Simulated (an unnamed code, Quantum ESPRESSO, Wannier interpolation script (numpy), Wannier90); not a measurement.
# LiPd in the unnamed code and in Quantum ESPRESSO with Wannier90, part 2 of 2

The same cell of LiPd goes through two programs. Which numbers are robust?

unnamed code, and Quantum ESPRESSO with Wannier90; PBE, plane waves, spinors with spin–orbit coupling; Wannier interpolation.

So far. Step 4 (Interpolation on dense meshes): On the meshes from coarse to fine the spin Hall component z:xy at 300 K reads 759, 798 and 782 (hbar/e) S/cm. The last step changes it by about 2 %, so at the Fermi energy the sum has settled for this model. Step 5 (Self-consistent run, Quantum ESPRESSO): The run, held to time reversal, converged; its Fermi energy lies at 12.04 eV on this program's zero.

In doubt: a PseudoDojo file used here is known to give poor structures and forces (step 9), which bears on pressures, cells, forces and phonons.

### 9. Sums over the zone

Level of this step: Wannier interpolation of PBE plane-wave DFT on spinors with spin-orbit coupling, PseudoDojo norm-conserving fully relativistic potentials; rigid bands, intrinsic parts (Wannier interpolation script (numpy)).

The same sums are made on Wannier90's model.

A script takes Wannier90's subspace and gauge as they are, with no iterations of its own, and reads the exact spin matrices. Pairs of states closer than 0.02 eV are damped in the spin and orbital sums (the key broadening serves the optics alone). Meshes are rounded to multiples of the Wannier mesh, and the results are averaged over the point group, which imposes its zeros and equalities. 

berry.in reads:

```
seed = w
model = wannier90
reduce_mesh = true
fermi_energy = 12.04369
temperature = 300
threads = 2
electrons = 11
meshes = 30 30 20  66 66 44  102 102 68
outer_window = 5.77 48.82
frozen_window = 5.77 15.04
broadening = 0.05
plane = -0.0 -0.5 -0.5  0 1 0  0 0 1
plane_points = 61
node_window = 0.2
node_mesh = 14
```

Started as:

```sh
> python berry.py berry.in
```

Log:

```text
Wannier interpolation of Berry-phase quantities

 bands 54, functions 26, k-points 144 (6 6 4), neighbours 8
 states in the outer window: 42 to 52; frozen: 10 to 14
 subspace: Omega_I = 20.8373 A^2 [...]; least singular value of the projections 1.63e-01; [...]; share on the trial orbitals 0.9858
 total spread 35.6502 A^2
   n      centre (A)                     spread (A^2)
   1    0.0000    0.0000    0.0000     1.6848
   2    0.0000    0.0000    0.0000     1.6848
   3    0.0000    0.0000    0.0000     1.3522
   4    0.0000    0.0000    0.0000     1.3522
   5    0.0000    0.0481    0.0000     1.2422
   6    0.0000    0.0481    0.0000     1.2422
[...]
sums are averaged over 24 operations of the point group (12 with time reversal)
 Fermi level of the model for 11 electrons at 300 K: 11.8972 eV (-146 meV from the typed one)
 model ready after 7 s

 anomalous Hall conductivity at the Fermi level (S/cm)
   mesh            T = 0: yz          zx          xy    |  T: yz          zx          xy       seconds   points summed
   30   30   20          0.0         0.0         0.0  |         0.0         0.0         0.0      11.5     18000
   66   66   44          0.0         0.0         0.0  |         0.0         0.0         0.0       8.6     13824
  102  102   68          0.0         0.0         0.0  |         0.0         0.0         0.0      27.3     42768
 mesh 30 30 20: spin Hall z:xy x:yz y:zx     763.6     434.4      26.0; orbital   -1787.0    -296.5   -1056.2; Nernst   0.000   0.000   0.000
 mesh 66 66 44: spin Hall z:xy x:yz y:zx     832.4     355.6      23.2; orbital   -1976.5    -294.7   -1113.3; Nernst   0.000   0.000   0.000
 mesh 102 102 68: spin Hall z:xy x:yz y:zx     804.7     379.1      23.5; orbital   -1953.1    -296.8   -1106.3; Nernst   0.000   0.000   0.000
 largest part removed by the averaging on the shifted mesh 30 30 20 (noise of model and mesh): ahc 7, shc 48, ohc 36

 at the Fermi level, T = 300 K: states below 11.000, density of states 0.716 /eV a cell
[...]
plasma energies xx yy zz (eV):    7.045    7.045    3.449
[...]
spin Hall conductivity ((hbar/e) S/cm); rows current, columns field
   x         0.0        0.0        0.0
             0.0        0.0      379.1
             0.0      -23.5        0.0
   y         0.0        0.0     -379.1
             0.0        0.0        0.0
            23.5        0.0        0.0
   z         0.0      804.7        0.0
          -804.7        0.0        0.0
             0.0        0.0        0.0
 orbital (atom-centred) Hall conductivity ((hbar/e) S/cm); rows current, columns field
   x         0.0        0.0        0.0
             0.0        0.0     -296.8
             0.0     1106.3        0.0
   y         0.0        0.0      296.8
             0.0        0.0        0.0
         -1106.3        0.0        0.0
   z         0.0    -1953.1        0.0
          1953.1        0.0        0.0
             0.0        0.0        0.0
[...]
curvature map on 61 x 61 points: largest |Omega| x y z (A^2)        7.0        0.0        0.0

 touching points of neighbouring bands within 0.2 eV: 7 found (1 s; the search isn't exhaustive)
    k (fractional)              lower band  E-EF (eV)  Chern number
   0.4554   0.0000   0.5000        9      -0.032 line or unresolved
   0.0000   0.4554  -0.5000        9      -0.032 line or unresolved
   0.4334  -0.4334   0.5000        9      -0.108 line or unresolved
  -0.4730   0.4730   0.5000        9       0.008 line or unresolved
   0.4730  -0.4730   0.5000        9       0.008 line or unresolved
  -0.2107   0.2107  -0.5000       13      -0.044 line or unresolved
   0.2107  -0.2107   0.5000       13      -0.044 line or unresolved

 done after 59 s
```

Elapsed: 59 s, on 2 threads of Arm Neoverse V1, shared host; peak memory 0.39 GiB; 1.9 min of CPU time.

Counting electrons on the dense mesh moves the Fermi energy by -146 meV from the typed one; the mesh and smearing of the self-consistent run and the miss of the model all enter. All sums of the script use the moved value.

The model follows the run's bands within 1.5 eV of the Fermi energy to 8.2 meV r.m.s. and 36 meV at worst, inside the 50 and 400 meV that were set as limits.

On the meshes from coarse to fine the spin Hall component z:xy at 300 K reads 764, 832 and 805 (hbar/e) S/cm. The last step changes it by about 3 %.

### 10. Side by side

Potentials: PAW in the unnamed code, norm-conserving in Quantum ESPRESSO. Cutoffs 420 and 952.4 eV, self-consistent meshes 9×9×5 and 9×9×5, smearing 0.05 and 0.05 eV.

| quantity | unnamed code | Quantum ESPRESSO |
| --- | --- | --- |
| spin Hall conductivity ((hbar/e) S/cm) | 782 | 805 |
| miss along the path near the Fermi energy, r.m.s. (eV) | 0.006687 | 0.0082 |

The runs together, line x:yz. Table of spin Hall conductivity, x:yz by shift of the Fermi energy, zero at the neutral filling; values in (hbar/e) S/cm:

| shift of the Fermi energy (eV) | unnamed code | Quantum ESPRESSO |
| --- | --- | --- |
| -1.4 | -537 | -585 |
| -1.2 | 73.8 | 43.0 |
| -1.0 | 9.1 | -18.8 |
| -0.8 | 150 | 117 |
| -0.6 | 275 | 250 |
| -0.4 | 384 | 376 |
| -0.2 | 420 | 422 |
| 0.0 | 391 | 379 |
| 0.2 | 388 | 372 |
| 0.4 | 387 | 376 |
| 0.6 | 395 | 387 |
| 0.8 | 420 | 415 |
| 1.0 | 444 | 444 |
| 1.2 | 487 | 498 |
| 1.4 | 627 | 664 |

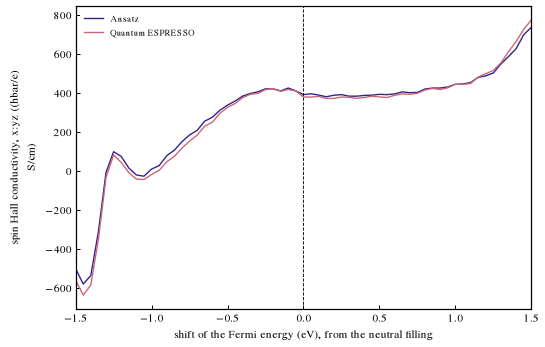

Spin Hall conductivity, x:yz against shift of the Fermi energy.

### 11. By hand

The volume an atom is 13.70 Å³, and its cube root, d = 2.39 Å, serves as a length scale. One conductance quantum over that length gives (e²/h)/d = 3.874×10⁻⁵ S / 2.39×10⁻⁸ cm = 1621 S/cm. The computed 805 (ħ/e) × S/cm is 0.50 of that. For a sample with a resistivity of 50 μΩ cm (σ = 2×10⁴ S/cm, a value assumed for the example) the spin Hall angle, θ = (2e/ħ) σ_s/σ, would be 2 × 805/20000 = 8.1 %; authors who leave out the factor 2 quote half of that.

### 12. Summary of results

```json
{"spin Hall conductivity, the unnamed code": "782 (hbar/e) S/cm", "spin Hall conductivity, Quantum ESPRESSO": "805 (hbar/e) S/cm"}
```

The spin Hall conductivities, 782 and 805, differ by 2.9 % of the larger, which lies inside the last mesh step of the sums (28), so no difference between the programs is shown. Over the scan the two curves (x:yz) lie furthest apart at a shift of -1.50 eV (-502 against -562), which is 7.7 % of the larger curve's peak. Both models are summed by one script on like meshes, so this tests the states and the Wannier functions, not the sum. The spin operators differ too: projected for the unnamed code, exact for Quantum ESPRESSO. The orbital Hall values in the logs, -221 and -1953, rest on different operators (the key l_leaves_out is set in one alone) and can't be compared. Only the intrinsic part is computed; wherever there are carriers, scattering adds side-jump and skew parts of either sign.

[Logs and program files are shortened in this print: banners, set-up blocks, solver, clock and traceback lines can be left out without a mark of their own.]

[Logs are printed without paths, hosts, clocks, repeated set-up lines and the standing remarks that a program may print on its own settings, such as how far it seeks lower states.]

[Hosts, paths, dates, database ids (printed as entryN), source tags and the programs' standing remarks are cut or masked in the printed files.]

[Where a cell is said to come from a database of computed structures, the database is the Materials Project.]

[Lattice constants of own cells that a recipe calls measured were typed without a cited source.]

[This study's Quantum ESPRESSO runs used version 7.5.]
